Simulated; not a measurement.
**Single-point calculation, with input and output: Au**

- system: Au (2 atoms in the cell)
- method: DFT LDA, scalar-relativistic, plane waves, PAW, no spin polarisation

The structure derives from a Materials Project entry. It belongs to a series of runs on one base structure; here: band edges of the strained film's bulk. Figures and captions count atoms from 1; the log counts them from 0 in places.

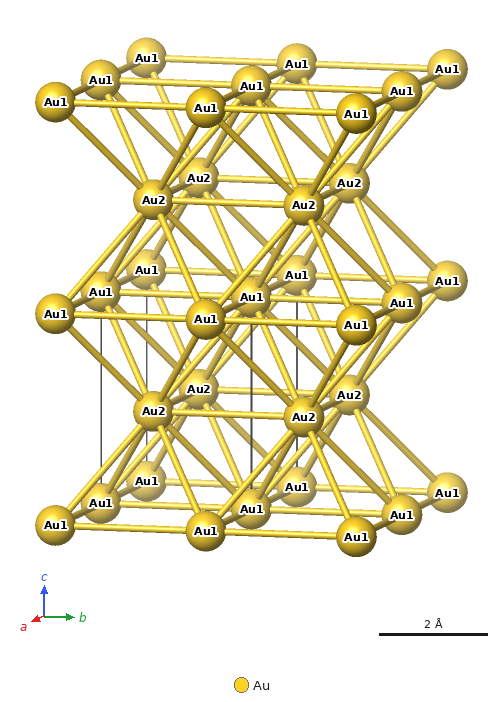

Fig. 1: The input geometry (ball-and-stick view of the reduced cell, repeated 2 × 2 × 2, seen slightly off an axis; atoms are numbered from 1 in the order of the input).

### The input
```yaml
crystal:
  lattice:
    - [3.9749635525, 0.0, -0.0024746623]
    - [0.0, 3.9749643228, 0.0]
    - [-1.9887701193, 0.0, 2.0872481923]
  atoms:
    - { symbol: Au, position: [0.0, 0.0, 0.0] }
    - { symbol: Au, position: [0.5, 0.5, 0.0] }
basis:
  ecutwfc: 420
kpoints:
  mp_grid: { grid: [9, 9, 16] }
hamiltonian:
  xc: lda
scf:
  occupations: { method: gaussian, width: 0.1 }
output:
  forces: true
  stress: true
  eigenvalues: true
```

Machine: 4 threads of Arm Neoverse V2, 24 GiB of memory available, shared host.

Command:
```bash
dft run input.yaml --threads 4 --pin off --max-ram 8192MiB --backend cpu --events-out ev --progress --plain --runs-dir out
```

### Output
```
Engine: dft, aarch64-unknown-linux-gnu
Pseudopotentials: kind: paw
Pseudopotential: Au, paw, valence charge 19, recommended cutoff 420 eV (normal), Au.paw
Functional definition: SPW92
  exchange = slater_x
  correlation = pw_c
Crystal: 2 atoms, lattice volume = 32.960 Å³
Basis set: ecut = 420 eV, 645 PW (Γ)
Bands: 23, of which v1, the nominal top of the filled ones, is band 19 counted from 1 (18 counted from 0)
Symmetry: 8 space group operations
Space group: C2/m (ITA 12), of the structure as read, at distance tolerance 3.2e-5 Å
k-points: 365 of 1296
Non-local potential: Au, projectors of the file, l = 0: 3, l = 1: 2, l = 2: 2, l = 3: 1
PAW form: soft (Blöchl's): semilocal exchange-correlation on the pseudo side does not see the compensation charge
PAW frozen core: Au, regenerated for the run's functional, and the local potential with it (the file was generated under x = pbe(κ = 0.804, μ = 0.2195149727645171), c = pbe(β = 0.06672455060314922))
PAW one-centre angular grid: Au, 590 points (default); XC on 64 Gauss nodes
Initial density: superposition of atomic densities (neutral atoms: chi_scale 0, normalization atom), corrected by the library's trained network
Initial wavefunctions: pseudopotential atomic-orbital guess
Functional: x = slater, c = lda
SCF iter   1: F=—  HF=-25729.909918 eV  |F-HF|=—  |Δ(HF+E_count)|=         —  Δρ=8.19e-3  dr2=1.40e-2  ethr=1.77e-3  ⟨swp⟩=4.5  Hψ=31014  notcnv=0
preconditioner: auto → Kerker (q_TF=auto, 2.794 Å⁻¹)  [metal: Δε(μ)=0.036 eV  Ē_g=11.195 eV  σ=0.100 eV  W_gap=0.20  n_scr=14 (ndim 8)  ℏωp=30.3 eV  f_vac=0.000  D(μ)=0.62/eV (n_scr^D=2)]
SCF iter   2: F=—  HF=-25729.907123 eV  |F-HF|=—  |Δ(HF+E_count)|=   2.80e-3  Δρ=3.92e-3  dr2=2.67e-3  ethr=3.69e-5  ⟨swp⟩=2.0  Hψ=15133  notcnv=0
SCF iter   3: F=—  HF=-25729.906151 eV  |F-HF|=—  |Δ(HF+E_count)|=   9.72e-4  Δρ=5.93e-4  dr2=3.71e-5  ethr=7.03e-6  ⟨swp⟩=2.0  Hψ=11148  notcnv=0
SCF iter   4: F=—  HF=-25729.906148 eV  |F-HF|=—  |Δ(HF+E_count)|=   2.81e-6  Δρ=6.94e-5  dr2=7.36e-7  ethr=9.76e-8  ⟨swp⟩=2.0  Hψ=13443  notcnv=0
iter 5 did not close the SCF: its close was put off for the readings that it lacked (scf_convergence_deferred on its scf_iter line)
SCF iter   5: F=-25729.906148 eV  HF=-25729.906148 eV  |F-HF|=4.55e-9  |Δ(HF+E_count)|=   2.10e-9  Δρ=9.77e-6  dr2=2.38e-8  ethr=1.94e-9  ⟨swp⟩=2.9  Hψ=16944  notcnv=0
SCF iter   6: F=-25729.906148 eV  HF=-25729.906148 eV  |F-HF|=2.18e-10  |Δ(HF+E_count)|=  9.97e-10  Δρ=1.71e-6  dr2=7.62e-10  ethr=6.27e-11  ⟨swp⟩=1.4  Hψ=25720  notcnv=0
SCF 1 converged in 6 iterations: F = -25729.906148 eV  dr2 = 7.62e-10
  greatest PAW one-centre occupation: 1.003 electrons in one spin orbital (limit 2), on the Au atom at site 1 (counted from 0), in its partial waves of l = 0
```

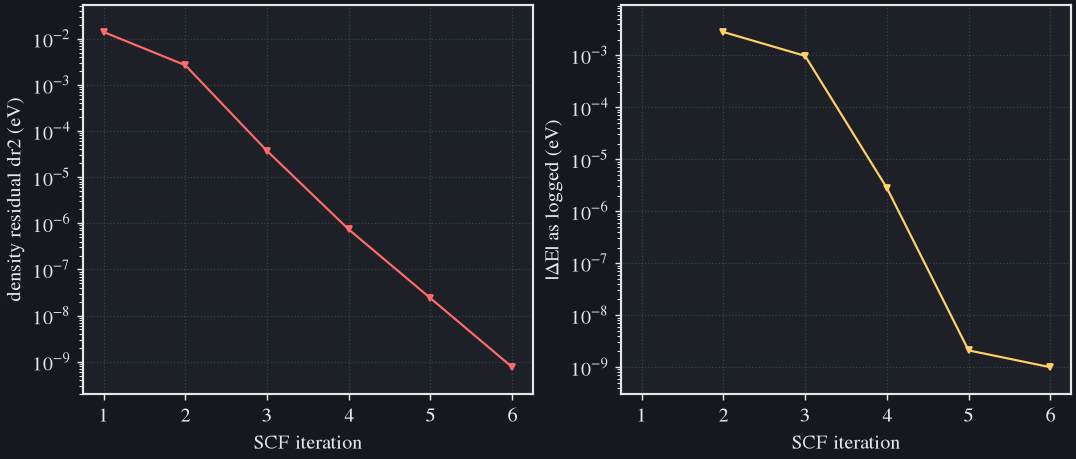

Fig. 2: Convergence of the self-consistent field: density residual dr2 and size of the energy change against the SCF iteration. The residual falls at every step.

```
SCF converged after 6 iterations
Free energy (F): -25729.906148 eV
Harris-Foulkes:  -25729.906148 eV  (|F-HF|=2.18e-10)
Internal energy: -25729.903061 eV  (E = F + TS)
E sigma→0 (E₀):  -25729.904605 eV
Entropy (-TS):   -0.003087 eV (-1.543 meV/atom)
Fermi energy:    21.210857 eV
--- Per-component energies (eV) ---
  E_band       = -398.559795
  E_kinetic    = 1211.449794
  E_local      = -3321.018208  (includes V_loc(G=0)·N_el)
  E_nonlocal   = 162.603891
  E_hartree    = 1416.740619
  E_xc         = -454.243142
  E_vxc        = -551.101329  (∫ρ·V_xc dr)
  E_paw        = -18846.822673  (= ΣΔE_a)
  E_vpaw       = -733.978503  (= ΣTr[D̂ρ^β])
  E_aug_tail   = 0.002658  (compensation charges beyond the density's cutoff)
  E_ewald      = -5899.661436
  E_core_change = 1.045435  (= ΣΔE_core)
  E_smearing   = -0.003087  (= −TS)
  E_closure    = -0.000000  (closes the sum)
  Σ components = -25729.906148   (vs F -25729.906148, Δ=0.00e0)
--- Forces (eV/Å), atoms counted from 1 ---
  atom   1  Au     0.00000000     0.00000000    -0.00000000
  atom   2  Au     0.00000000     0.00000000    -0.00000000
  max |Σ_I F_I| component: 1.58e-30 eV/Å
--- Stress (GPa, compression-positive) ---
        2.065841      -0.000000      -0.035242
       -0.000000       1.491872      -0.000000
       -0.035242      -0.000000      -0.041215
  P = ⅓ Tr σ = 1.1722 GPa (11.722 kbar)
--- Band table (eV; the first three rows and the last of 365) ---
  k-point 0: bands = ["-84.5172", "-84.4971", "-35.9725", "-35.8478", "-35.8133", "-35.7272", "-35.7270", "-35.7244", "10.8897", "13.8230", "14.1586", "16.0159", "16.4896", "16.4925", "17.6850", "18.2085", "19.1703", "19.3946", "19.7841", "22.3428", "27.5678", "30.8860", "31.0130"]
  k-point 1: bands = ["-84.5166", "-84.4971", "-35.9679", "-35.8525", "-35.8134", "-35.7358", "-35.7303", "-35.7276", "11.0659", "13.9376", "14.2665", "15.9296", "16.5746", "16.5776", "17.5804", "18.2445", "18.8203", "19.0005", "19.7843", "23.0303", "27.3471", "30.7530", "30.9617"]
  k-point 2: bands = ["-84.5148", "-84.4971", "-35.9547", "-35.8658", "-35.8137", "-35.7611", "-35.7391", "-35.7364", "11.5788", "14.2510", "14.5883", "15.6915", "16.8255", "16.8285", "17.3031", "17.7739", "18.3481", "18.5483", "19.7847", "24.4053", "26.9166", "30.0202", "31.0631"]
  k-point 364: bands = ["-84.5040", "-84.5029", "-35.9663", "-35.9578", "-35.7868", "-35.7768", "-35.7583", "-35.7508", "13.6335", "13.8143", "16.0177", "16.1071", "16.6380", "16.6561", "17.7937", "17.9193", "18.7813", "19.0564", "19.8435", "20.9549", "25.3768", "26.5729", "35.0149"]
```

### Results in brief

```json
{"quantity": "outcome", "value": "converged"}
{"quantity": "space group (tolerance 0.01 Å)", "value": "I4/mmm (139)"}
{"quantity": "electrons treated", "value": "38"}
{"quantity": "free energy", "value": "−25729.9061 eV"}
{"quantity": "Fermi energy", "value": "21.211 eV"}
{"quantity": "gap on the k-point mesh", "value": "none (metallic)"}
{"quantity": "pressure", "value": "1.17 GPa"}
{"quantity": "largest force (length of the vector)", "value": "under 0.001 eV/Å"}
{"quantity": "wall time", "value": "2.7 s (CPU time 9.8 s)"}
{"quantity": "peak memory", "value": "0.47 GiB"}
```

### Notes

Spin–orbit coupling is left out, which matters for Au.
